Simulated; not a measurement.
# S_O (−1) in a 80-atom cell of In2O3 (R-3c), part 2 of 2

Aim: the structure, spin and electronic states of S_O in In2O3 (R-3c) with charge −1. The model is a cell of 80 host atoms with 1 O taken out and 1 S put in.

Plane-wave PAW DFT, r2SCAN; relaxation and single points of a defect supercell at fixed charge in a uniform background.

So far: The structure; Geometry, r2SCAN.

## Step 2: Geometry, r2SCAN (continued)

Level of this step: plane-wave PAW DFT, r2SCAN; relaxation of all atoms of a defect supercell at fixed charge in a uniform background; PAW set soft_1.

Relaxation path:

| step | energy less that of the first step (eV) | largest force component (eV/Å) |
| --- | --- | --- |
| 1 | 0.0000 | 5.5292 |
| 2 | -3.0879 | 1.0966 |
| 3 | -3.7521 | 0.1953 |
| 4 | -3.7644 | 0.0565 |
| 5 | -3.7664 | 0.0036 |

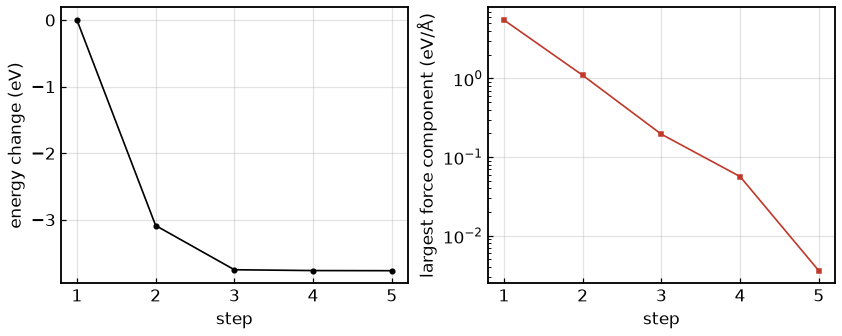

Energy and largest force along the relaxation.

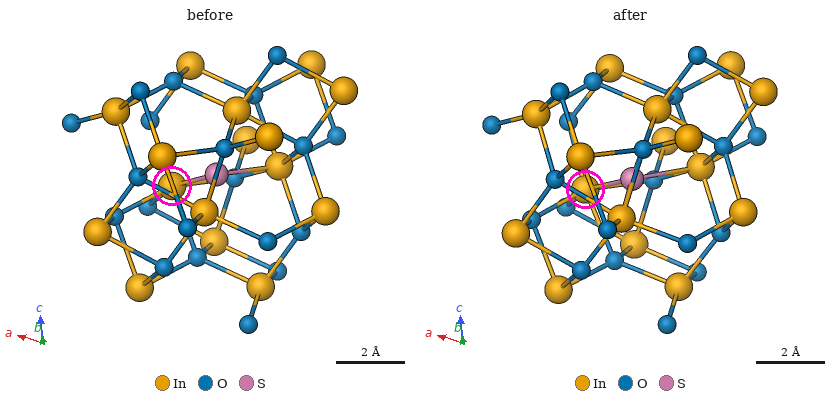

Before and after: the atoms that start within 5 Å of the centre. In53, which moves most, is ringed if it is among them.

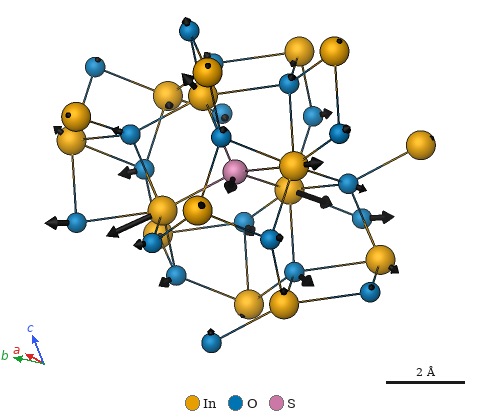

Displacements in the relaxation from the typed sites near the centre, exaggerated, the mean shift taken out; the longest in the cell stands for 0.30 Å.

The atoms that moved most (Å, from the sites as typed, ahead of the random displacement, the mean shift of all atoms taken out):

| atom | dx | dy | dz | length |
| --- | --- | --- | --- | --- |
| In53 | 0.268 | 0.023 | -0.141 | 0.303 |
| In74 | -0.114 | 0.243 | 0.141 | 0.303 |
| O79 | 0.105 | -0.066 | -0.095 | 0.156 |
| O70 | -0.110 | 0.057 | 0.094 | 0.156 |
| S55 | 0.070 | 0.121 | 0.000 | 0.140 |
| In12 | -0.076 | -0.048 | 0.098 | 0.134 |
| In11 | -0.004 | -0.090 | -0.098 | 0.133 |
| O50 | 0.086 | 0.028 | -0.084 | 0.123 |

The largest force component ends at 0.0036 eV/Å, within the tolerance of 0.02 eV/Å. The energy fell by 3.77 eV, counted from the randomly displaced start.

Neighbours of S55 at the end:

| atom | distance (Å) |
| --- | --- |
| In53 | 2.363 |
| In74 | 2.363 |
| In12 | 2.487 |
| In11 | 2.487 |
| O6 | 2.990 |
| O37 | 2.990 |
| O38 | 3.042 |
| O18 | 3.042 |

## Step 3: Levels and charges at this geometry

The relaxed structure is kept and the sampling changed to a 2×2×2 shifted mesh. This run also reports how far each state near the gap is spread, and the spin density at the nuclei.

The sampling is now a 2×2×2 shifted mesh.

File qm1_M1.point/input.yaml:

```yaml
crystal:
  checkpoint: "../qm1_M1.relax.run"
  host: checkpoint
total_charge: -1
basis:
  ecutwfc: 500
  xc_grid: 2
hamiltonian:
  xc: r2scan
  pseudopotentials: { kind: paw, paw: { folder: soft_1 } }
kpoints:
  mp_grid: { grid: [2, 2, 2], shift: [0.5, 0.5, 0.5] }
magnetization:
  spin_polarized: true
  initial_magnetization: 1
  spin_locking: { lock_magnetization: hard }
scf:
  occupations: { method: fermi_dirac, width: 0.01 }
  max_iter: 100
output:
  forces: true
  eigenvalues: true
  charged_corrections:
    epsilon: [5.22, 5.22, 4.98]
    static_epsilon: [12.14, 12.14, 15.15]
    defect_position: [0.523294, 0.375, 0.726706]
  eigenstates: { localisation: true }
  populations: true
  efg: {}
  band_densities: [{ bands: [v1, v1] }, { bands: [c1, c1] }]
  write_density: true
  write_potential: true
  volumetric_format: npy
  elf: true
checkpoint:
  read: "../qm1_M1.relax.run"
  write: "../qm1_M1.point.run"
  compress: false
  write_wavefunctions: false
  write_every: 100000
```

Command:

```sh
> dft run input.yaml --threads 8 --pin off --max-ram 15073MiB --backend cpu --events-out ev --progress --plain --runs-dir out
```

Numbers of over 12 decimals in the logs are rounded to 6 here.

The log of the run:

```text
[...]
crystal.checkpoint: the structure is that of <dir>, a `relax` run, at its step 5: its result, under r2scan at a charge of -1 e; 80 atoms read, 0 with a starting moment; crystal.structure_sha256 for this input is
In: output.efg is read without spin–orbit coupling, which moves field gradients at and beside such atoms by some per cent and up to a factor of two; PAW files take it under magnetization.noncollinear and magnetization.spin_orbit
[...]
Crystal: 80 atoms, lattice volume = 1020.616 Å³
Basis set: ecut = 500 eV, 25859 PW (Γ), exchange–correlation on 180×180×180 points (8 copies of the dense FFT grid, shifted against one another)
Bands: 433, of which v1, the nominal top of the filled ones, is band 353 counted from 1 (352 counted from 0)
Symmetry: 1 space group operations
[...]
k-points: 4 of 8 (time reversal used)
[...]
Stability of the state it starts from, as read at its close in the collinear treatment: not read, because the mixer in use, unlike msr1, does not test its closes by its own steps (another_mixer); its run was given moments
Starting moments: Σ|m| = 1 μB on 80 of 80 sites; this step starts from the density that it was given
[...]
SCF iter   8: F=-207218.311548 eV  HF=-207218.311548 eV  |F-HF|=3.52e-8  |Δ(HF+E_count)|=   8.63e-8  Δρ=1.04e-6 (↑1.04e-6 ↓9.14e-7)  dr2=2.70e-8  dr2_τ=3.74e-10  dr2_m=3.64e-10  M=1.000 μB ∫|m|=1.055 μB  ethr=1.42e-11  ⟨swp⟩=9.5  Hψ=19628  notcnv=0
SCF 1 converged in 8 iterations: F = -207218.311548 eV  dr2 = 2.70e-8
[...]
this state was not tested for a lower state beside it, because the mixer in use, unlike msr1, does not test its closes by its own steps (another_mixer; see scf.mixing.algorithm and scf.lower_state_search)
SCF converged after 8 iterations
Magnetization: 1.0000 μB (353.0000 up, 352.0000 down)
Absolute magnetization: 1.0306 μB (∫|ρ↑−ρ↓|, with the PAW one-centre terms)
[...]
Per-site moments (μB) at R_I (Å): [(0.00364256, 0.875944), (0.00419459, 0.877624), (0.00313935, 0.869804), [... 77 left out ...]
Free energy (F): -207218.311548 eV
[...]
Internal energy: -207218.311548 eV  (E = F + TS)
E sigma→0 (E₀):  -207218.311548 eV
Fermi energy:    11.437827 (↑ 12.207966, ↓ 9.996044) eV
[...]
--- Forces (eV/Å), atoms counted from 1 ---
  atom   1  In     0.00059068    -0.00114541    -0.00104424
  atom   2  In    -0.00052998     0.00121797    -0.00111020
  [... 3 atoms left out ...]
  atom   6  O     -0.01358979     0.02851956     0.00235945
  [... 4 atoms left out ...]
  atom  11  In     0.00538351     0.00420954    -0.00683162
  atom  12  In     0.00174560     0.00655524     0.00636908
  [... 5 atoms left out ...]
  atom  18  O      0.01051384     0.01589323    -0.00200080
  [... 18 atoms left out ...]
  atom  37  O      0.03168028     0.00276833    -0.00252621
  atom  38  O      0.00880197     0.01638575     0.00188568
  [... 14 atoms left out ...]
  atom  53  In     0.00670024    -0.00240166    -0.00713815
  [... 1 atom left out ...]
  atom  55  S     -0.01192119    -0.01995202    -0.00001709
  [... 4 atoms left out ...]
  atom  60  O      0.00413708    -0.01623156    -0.00407799
  [... 13 atoms left out ...]
  atom  74  In    -0.00460177     0.00488764     0.00808541
  [... 6 atoms left out ...]
  max |Σ_I F_I| component: 2.89e-4 eV/Å
--- PAW observables at the nuclei: V_zz in 10²¹ V/m², potentials from the cell's mean, atoms counted from 1 ---
  [... 10 lines on atoms farther from the defect left out ...]
  atom   6  O  V_zz =    +3.987810   η = 0.7683   by run symmetry: allowed
            electrostatic potential = -627.784028 V   contact ρ = 2156.811977 e/Å³   contact ρ_s (e/Å³): all electrons +0.320944, valence +0.319401
  [... 8 lines on atoms farther from the defect left out ...]
  atom  11  In V_zz =    -8.518630   η = 0.7180   by run symmetry: allowed
[...]
atom  12  In V_zz =    -8.521510   η = 0.7183   by run symmetry: allowed
[...]
atom  18  O  V_zz =    -4.270120   η = 0.3120   by run symmetry: allowed
[...]
atom  37  O  V_zz =    +3.987537   η = 0.7683   by run symmetry: allowed
[...]
atom  38  O  V_zz =    -4.269415   η = 0.3122   by run symmetry: allowed
[...]
atom  53  In V_zz =    -8.294024   η = 0.8471   by run symmetry: allowed
[...]
atom  55  S  V_zz =    -4.731978   η = 0.7558   by run symmetry: allowed
[...]
atom  60  O  V_zz =    -3.811147   η = 0.7010   by run symmetry: allowed
[...]
atom  74  In V_zz =    -8.293816   η = 0.8480   by run symmetry: allowed
[...]
F Makov-Payne    = n/a  (the rows are of the electrons' constant alone; dft place-levels tells what screens the charge)
[...]
--- Band table (eV; the first three rows and the last of 8) ---
[...]
[... further k-points left out ...]
--- Löwdin populations: 80 sites ---
  site symbol       q [e]    m [muB]
     0     In     11.7606     0.0173
     1     In     11.7646     0.0193
  [... 3 atoms left out ...]
     5      O      6.7965     0.0087
  [... 4 atoms left out ...]
    10     In     11.8524     0.0173
    11     In     11.8524     0.0173
  [... 5 atoms left out ...]
    17      O      6.7965     0.0089
  [... 18 atoms left out ...]
    36      O      6.7965     0.0087
    37      O      6.7965     0.0089
  [... 14 atoms left out ...]
    52     In     11.8904     0.0135
  [... 1 atom left out ...]
    54      S      6.2600     0.0135
  [... 4 atoms left out ...]
    59      O      6.7897     0.0090
  [... 13 atoms left out ...]
    73     In     11.8904     0.0135
  [... 6 atoms left out ...]
  spilling = 0.003748 (of n_electrons = 705.000000)
--- Band densities, each state counted as filled ---
  window                                       electrons  max residual (eV)  cut levels
  bands: [v1, v1]                    1.000000 + 1.000000             1.3e-4           0
  bands: [c1, c1]                    1.000000 + 1.000000             1.4e-4           0
```

The job ended after 3.9 min (8 threads of AMD EPYC 7R32 (Zen 2), shared host; peak memory 11 GiB; 30 min of CPU time).

Under r2SCAN at a 2×2×2 shifted mesh the largest force component on this structure is 0.03 eV/Å.

From eigenstates.tsv, first k-point; energies on the run's zero. The participation number counts the atoms that a state is spread over, of 80; bands count from 0.

| spin | band | energy (eV) | occupation | participation | largest share on | share |
| --- | --- | --- | --- | --- | --- | --- |
| down | 346 | 8.568 | 1.00 | 45.0 | O57 | 0.03 |
| down | 347 | 8.586 | 1.00 | 37.9 | O6 | 0.05 |
| down | 348 | 8.600 | 1.00 | 37.6 | O50 | 0.05 |
| down | 349 | 8.847 | 1.00 | 12.9 | S55 | 0.23 |
| down | 350 | 8.991 | 1.00 | 9.2 | S55 | 0.29 |
| down | 351 | 9.019 | 1.00 | 6.1 | S55 | 0.38 |
| down | 352 | 10.952 | 0.00 | 79.5 | In2 | 0.01 |
| down | 353 | 12.765 | 0.00 | 79.4 | O35 | 0.01 |
| down | 354 | 14.002 | 0.00 | 70.0 | In12 | 0.02 |
| down | 355 | 14.027 | 0.00 | 72.9 | In72 | 0.02 |
| down | 356 | 14.065 | 0.00 | 75.2 | O5 | 0.02 |
| up | 347 | 8.568 | 1.00 | 37.8 | O6 | 0.05 |
| up | 348 | 8.582 | 1.00 | 37.6 | O50 | 0.05 |
| up | 349 | 8.830 | 1.00 | 12.9 | S55 | 0.23 |
| up | 350 | 8.973 | 1.00 | 9.2 | S55 | 0.29 |
| up | 351 | 9.003 | 1.00 | 6.1 | S55 | 0.38 |
| up | 352 | 10.915 | 1.00 | 79.5 | In2 | 0.01 |
| up | 353 | 12.730 | 0.00 | 79.4 | O35 | 0.01 |
| up | 354 | 13.965 | 0.00 | 70.0 | In12 | 0.02 |
| up | 355 | 13.991 | 0.00 | 73.0 | In72 | 0.02 |
| up | 356 | 14.029 | 0.00 | 75.2 | O5 | 0.02 |
| up | 357 | 14.158 | 0.00 | 65.0 | In12 | 0.03 |

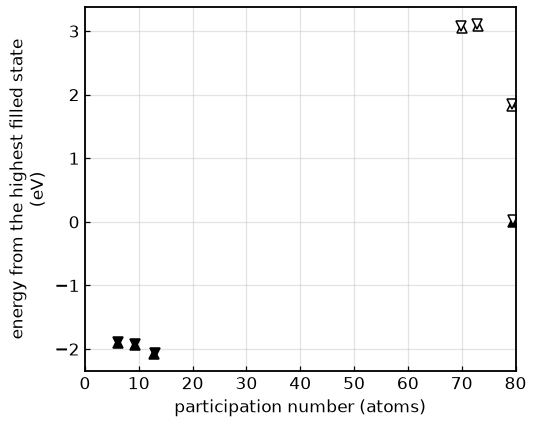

States next to the filling edge at the first k-point: energy against spread. Filled marks are occupied, open marks empty; triangles up and down are the spins.

Valence electrons by atom (Löwdin), nearest atoms first, with the excess over far atoms of the same element, which can also hold differences between inequivalent host sites (the log counts sites from 0):

| atom | distance from the centre (Å) | electrons | excess |
| --- | --- | --- | --- |
| S55 | 0.13 | 6.260 | - |
| In12 | 2.39 | 11.852 | 0.091 |
| In11 | 2.39 | 11.852 | 0.091 |
| In74 | 2.43 | 11.890 | 0.129 |
| In53 | 2.43 | 11.890 | 0.129 |
| O37 | 2.87 | 6.797 | 0.004 |
| O6 | 2.87 | 6.797 | 0.004 |
| O38 | 3.01 | 6.797 | 0.004 |

The atoms' spheres hold 0.51 of the 1 μB, none over 0.02 μB.

Isotropic hyperfine couplings from the contact spin densities (Fermi contact term with core polarisation, no dipolar part), the largest:

| atom | isotope | distance from the centre (Å) | contact spin density (e/Å³) | A (MHz) |
| --- | --- | --- | --- | --- |
| In2 | 115In | 3.79 | 2.86 | 418.1 |
| In51 | 115In | 3.78 | 2.86 | 418.1 |
| In44 | 115In | 3.64 | 2.83 | 413.4 |
| In33 | 115In | 3.64 | 2.83 | 413.4 |
| In61 | 115In | 6.02 | 2.76 | 402.4 |
| In62 | 115In | 6.03 | 2.76 | 402.4 |
| In41 | 115In | 4.19 | 2.73 | 398.8 |
| In42 | 115In | 4.18 | 2.73 | 398.8 |
| In71 | 115In | 5.24 | 2.67 | 390.5 |
| In22 | 115In | 5.23 | 2.67 | 390.5 |

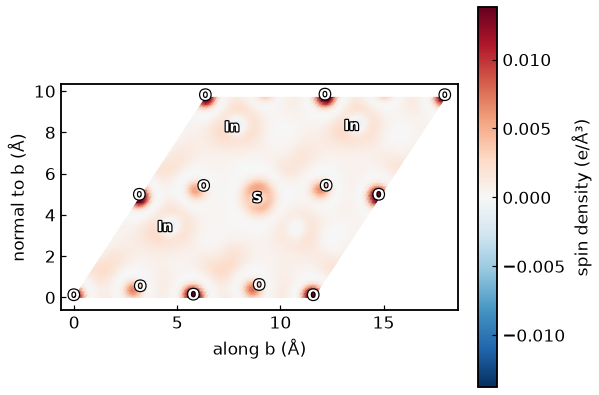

Spin density in the bc plane at fractional x = 0.523, through the centre, with atoms of O and In and S within 0.45 Å of it.

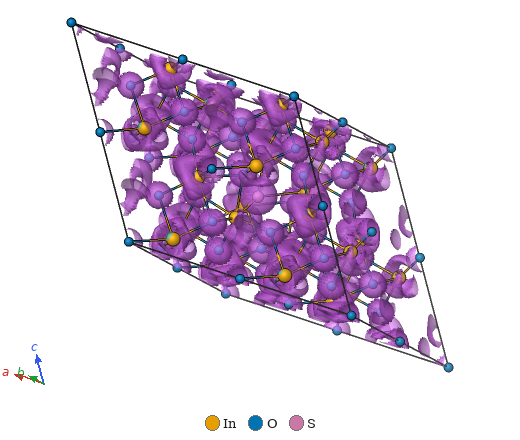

Surfaces of spin density = ±0.0016 e/Å³, which hold about 50 % of the integral of its size. The two colours are the two signs. Bonds to atoms that aren't drawn are left out.

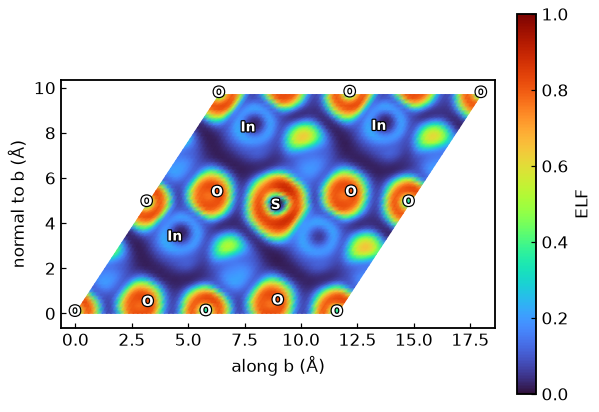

ELF in the bc plane at fractional x = 0.523, through the centre, with atoms of O and In and S within 0.45 Å of it. It is the smooth field of the valence electrons, not physical close to the nuclei.

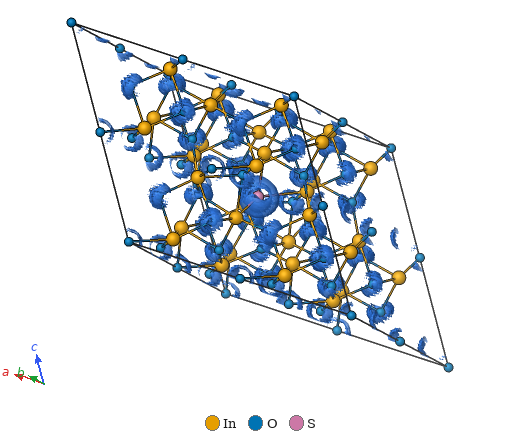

Surface of ELF = 0.81. Bonds to atoms that aren't drawn are left out.

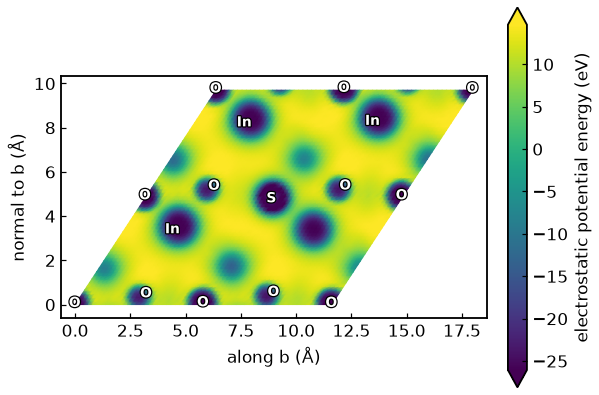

Electrostatic potential energy in the bc plane at fractional x = 0.523, through the centre, with atoms of O and In and S within 0.45 Å of it. With pseudopotentials it is smooth inside the atoms' cores, unlike the true potential.

From the caveats of place-levels on the r2SCAN run of this state at a 2×2×2 shifted mesh, each cut to its opening words:

- charge −1 (1 μB): it parts from the run at its places by a charge that spreads by about 4.1 Å along one vector (1.6 Å or more is wide), by its potential at epsilon [5.22, 5.22, [...]
- charge −1 (1 μB): a band-filling correction moves a carrier to the host's band edge, which changes its energy by -1.340 eV
- charge −1 (1 μB): its displacements don't fall off away from the defect: farther atoms stand 0.026 Å off the host's places
- charge −1 (1 μB): its moments are held at its close (magnetization.spin_locking), by a field of 0.486 eV a Bohr magneton, and its energy and levels are of the state that this [...]
- charge −1 (1 μB): flagged: stability check not made

## Step 4: Outcome

```json
{
  "charge": "−1",
  "total moment": "1.00 μB, locked in the input",
  "energy gained in the first finished relaxation of this state as set up": "3.77 eV, from the randomly displaced start",
  "largest displacement from the ideal sites": "0.30 Å",
  "neighbours of S55": "In 2.36, In 2.36, In 2.49, In 2.49, O 2.99, O 2.99, O 3.04, O 3.04 Å",
  "move of S55 off its site": "0.14 Å",
  "states at the filling edge": "highest filled above lowest empty"
}
```

**Reading.** At charge −1 the cell relaxes by 3.77 eV from its start (a figure that depends in part on that start) in its first finished relaxation; after the last one (r2SCAN) atoms stand up to 0.30 Å from the ideal sites. place-levels (r2SCAN) holds charge −1 at 1 μB, and puts (0/−1) at 1.82 eV (with band filling) above the valence top, with a gap of 1.80 eV. The energy fell by 3.766 eV from the randomly displaced start; against the sites as typed, In53 ends farthest off, by 0.30 Å, once the mean shift is taken out. Against a neutral run at the same places, place-levels reads the difference in charge as wide (4.06 Å where it is widest against the cell, wide from 1.57 Å); the carrier so read can be that of either run. Under r2SCAN at a 2×2×2 shifted mesh, the highest filled level lies above the lowest empty one, over k-points or spin channels, under a smearing of 0.01 eV. Under r2SCAN at a 2×2×2 shifted mesh, the place-levels run that reads this state adds a band-filling term of -1.34 eV, which it does where it finds carriers beyond a band edge of the host. Under r2SCAN the spin or a carrier reads as spread out; as far as it is, those hyperfine couplings shrink as the cell grows and aren't those of a centre alone. Limits: r2SCAN makes the gap too small and tends to spread out bound carriers; spin–orbit coupling, which can matter with heavy atoms, is left out.

[Logs are printed without paths, hosts, clocks, repeated set-up lines and the standing remarks that a program may print on its own settings, such as how far it seeks lower states.]

[Hosts, paths, dates, database ids (printed as entryN), source tags and the programs' standing remarks are cut or masked in the printed files.]

[A defect's name tells the site on which it was built; relaxed atoms can leave that site.]

[For some hosts the program warned that the k-mesh of the response run may be too coarse for force constants and the static dielectric constant; such warnings are not shown here.]
